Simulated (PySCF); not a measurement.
## Single-point calculation of BSiH₅

The run: single-point calculation of BSiH₅. Method and program: RPA (PBE)/STO-3G, RKS (PySCF 2.14.0).

The geometry comes from this level: PBE0-D4/def2-TZVP.

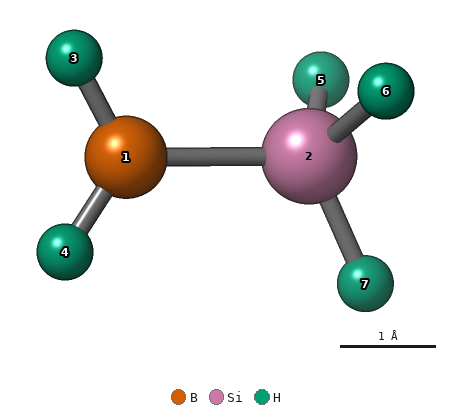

*The input geometry (ball-and-stick view, seen at a tilt; atoms are numbered from 1 in the order of the input).*

Bond lengths as drawn: B–H 1.19 to 1.20 Å, B–Si 2.01 Å and H–Si 1.49 Å.

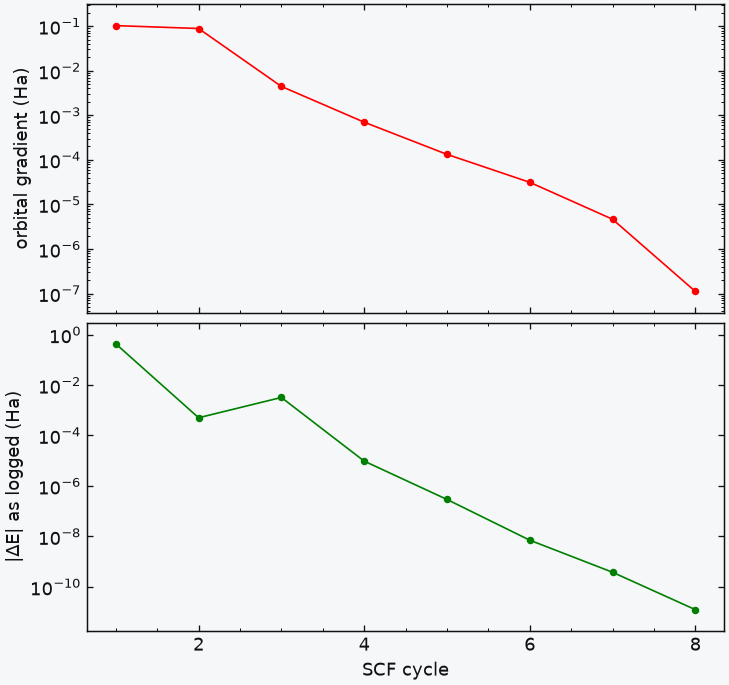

*Convergence of the self-consistent field: orbital gradient and size of the energy change against the SCF cycle.*

The residual falls at every step.

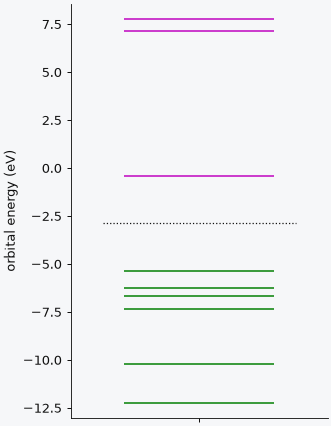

*Orbital energies near the frontier (SCF reference); the dotted line parts filled from empty levels, and levels within 0.02 eV of each other stand side by side.*

Highest filled −5.34 eV, lowest empty −0.40 eV, 4.94 eV apart.

The input and output of the run follow.

Input file (run.py):
```python
from pyscf import gto, dft
from pyscf.gw.rpa import RPA

system = gto.M(
    atom='start.xyz',
    max_memory=1860,
    basis='sto-3g',
    verbose=4,
    spin=0,
)

mf = dft.RKS(system)
mf.xc = 'pbe'
mf.conv_tol = 1e-10
mf.grids.level = 5
mf.kernel()
if not mf.converged:
    mf = mf.newton().run(mf.mo_coeff, mf.mo_occ)

rpa = RPA(mf, frozen=6)
rpa.kernel()
e_exx = mf.to_hf().energy_tot(mf.make_rdm1())
etot = e_exx + rpa.e_corr
print('E(%s) = %.9f' % ('PBE', etot))
```

File start.xyz:
```
7
BH5Si
B     -0.043200    -1.189000     0.204300
Si     0.089100     0.785300    -0.148500
H     -1.126000    -1.690600     0.290100
H      0.906400    -1.902500     0.335400
H     -0.616000     1.093400    -1.427200
H     -0.623600     1.516700     0.939600
H      1.474500     1.318800    -0.239500
```

Launch command:
```bash
OMP_NUM_THREADS=1 python run.py
```

The program's output:
```
PySCF version 2.14.0

[INPUT] num. atoms = 7
[INPUT] num. electrons = 24
[INPUT] charge = 0
[INPUT] spin (= nelec alpha-beta = 2S) = 0
[INPUT] symmetry False subgroup None
[INPUT] Mole.unit = angstrom
[INPUT] Symbol           X                Y                Z      unit          X                Y                Z       unit  Magmom
[INPUT]  1 B     -0.043200000000  -1.189000000000   0.204300000000 AA   -0.081636168581  -2.246884362108   0.386071047249 Bohr   0.0
[INPUT]  2 Si     0.089100000000   0.785300000000  -0.148500000000 AA    0.168374597699   1.484001925621  -0.280624329498 Bohr   0.0
[INPUT]  3 H     -1.126000000000  -1.690600000000   0.290100000000 AA   -2.127831616260  -3.194770986190   0.548209548736 Bohr   0.0
[INPUT]  4 H      0.906400000000  -1.902500000000   0.335400000000 AA    1.712847759306  -3.595203951985   0.633814142179 Bohr   0.0
[INPUT]  5 H     -0.616000000000   1.093400000000  -1.427200000000 AA   -1.164071292732   2.066226544599  -2.697017124979 Bohr   0.0
[INPUT]  6 H     -0.623600000000   1.516700000000   0.939600000000 AA   -1.178433211279   2.866147613128   1.775586666641 Bohr   0.0
[INPUT]  7 H      1.474500000000   1.318800000000  -0.239500000000 AA    2.786401170671   2.492170813076  -0.452589406833 Bohr   0.0

nuclear repulsion = 47.5644489591819
number of shells = 13
number of NR pGTOs = 57
number of NR cGTOs = 19
basis = sto-3g
ecp = {}

******** <class 'pyscf.dft.rks.RKS'> ********
method = RKS
initial guess = minao
damping factor = 0
level_shift factor = 0
DIIS = <class 'pyscf.scf.diis.CDIIS'>
diis_start_cycle = 1
diis_space = 8
diis_damp = 0
SCF conv_tol = 1e-10
SCF conv_tol_grad = None
SCF max_cycles = 50
direct_scf = True
direct_scf_tol = 1e-13
XC library pyscf.dft.libxc version 7.0.0
    S. Lehtola, C. Steigemann, M. J.T. Oliveira, and M. A.L. Marques.,  SoftwareX 7, 1–5 (2018)
XC functionals = pbe
    J. P. Perdew, K. Burke, and M. Ernzerhof.,  Phys. Rev. Lett. 77, 3865 (1996)
    J. P. Perdew, K. Burke, and M. Ernzerhof.,  Phys. Rev. Lett. 78, 1396 (1997)
    J. P. Perdew, K. Burke, and M. Ernzerhof.,  Phys. Rev. Lett. 77, 3865 (1996)
    J. P. Perdew, K. Burke, and M. Ernzerhof.,  Phys. Rev. Lett. 78, 1396 (1997)
radial grids:
    Treutler-Ahlrichs [JCP 102, 346 (1995); DOI:10.1063/1.469408] (M4) radial grids

becke partition: Becke, JCP 88, 2547 (1988); DOI:10.1063/1.454033
pruning grids: <function nwchem_prune>
grids dens level: 5
symmetrized grids: False
atomic radii adjust function: <function treutler_atomic_radii_adjust>
small_rho_cutoff = 0
Set gradient conv threshold to 1e-05
Initial guess from minao.
tot grids = 204416
init E= -312.970567444532
  HOMO = -0.276071179850415  LUMO = -0.0880125400068199  gap/eV = 5.11734
cycle= 1 E= -313.400684248365  delta_E= -0.43  |g|= 0.103  |ddm|=  2.7
  HOMO = -0.209217422109735  LUMO = -0.024980097888655  gap/eV = 5.01335
cycle= 2 E= -313.401189274821  delta_E= -0.000505  |g|= 0.0887  |ddm|= 0.315
  HOMO = -0.195335672941328  LUMO = -0.0137948603625099  gap/eV = 4.93998
cycle= 3 E= -313.404404495818  delta_E= -0.00322  |g|= 0.00445  |ddm|= 0.16
  HOMO = -0.196195634317107  LUMO = -0.0146364011184587  gap/eV = 4.94048
cycle= 4 E= -313.404414131961  delta_E= -9.64e-06  |g|= 0.000701  |ddm|= 0.00969
  HOMO = -0.196162619182084  LUMO = -0.0145168719228826  gap/eV = 4.94283
cycle= 5 E= -313.404414423087  delta_E= -2.91e-07  |g|= 0.000133  |ddm|= 0.00182
  HOMO = -0.196173669685063  LUMO = -0.0145469782649587  gap/eV = 4.94231
cycle= 6 E= -313.404414430141  delta_E= -7.05e-09  |g|= 3.14e-05  |ddm|= 0.000259
  HOMO = -0.196169576048592  LUMO = -0.0145393598802032  gap/eV = 4.94241
cycle= 7 E= -313.404414430518  delta_E= -3.77e-10  |g|= 4.66e-06  |ddm|= 6.01e-05
  HOMO = -0.196169982100658  LUMO = -0.0145406862323995  gap/eV = 4.94238
cycle= 8 E= -313.40441443053  delta_E= -1.24e-11  |g|= 1.12e-07  |ddm|= 1.12e-05
  HOMO = -0.196169980905881  LUMO = -0.0145406635195288  gap/eV = 4.94239
Extra cycle  E= -313.40441443053  delta_E= -3.41e-13  |g|= 7.45e-08  |ddm|= 4.09e-07
converged SCF energy = -313.40441443053

******** <class 'pyscf.gw.rpa.RPA'> ********
method = RPA
nocc = 6  nmo = 13
frozen orbitals = 6
mem_avail = 1708.77  mem_blk = 0.00  auxlen = 180

******** <class 'pyscf.df.df.DF'> ********
auxbasis = auxmol.basis = {'H': 'def2-svp-ri', 'Si': 'def2-svp-ri', 'B': 'def2-svp-ri'}
Lowest orbital energy difference:  1.8163e-01
E(RPA) = -312.863896882775  E_corr = -0.181589757280312  E_hf = -312.682307125495
E(PBE) = -313.012555354
```

Key numbers:

| quantity | value |
| --- | --- |
| outcome | converged |
| total energy | −313.012555 hartree |
| SCF energy | −313.404414 hartree |
| correlation energy | −0.181590 hartree |
| basis functions | 19 |
| HOMO of the SCF reference | −5.34 eV |
| LUMO of the SCF reference | −0.40 eV |
| hardware | 1 thread of Arm Neoverse V1, 24 GiB of memory available, shared host |
| wall time | 3.3 s |
| peak memory | 0.2 GiB |
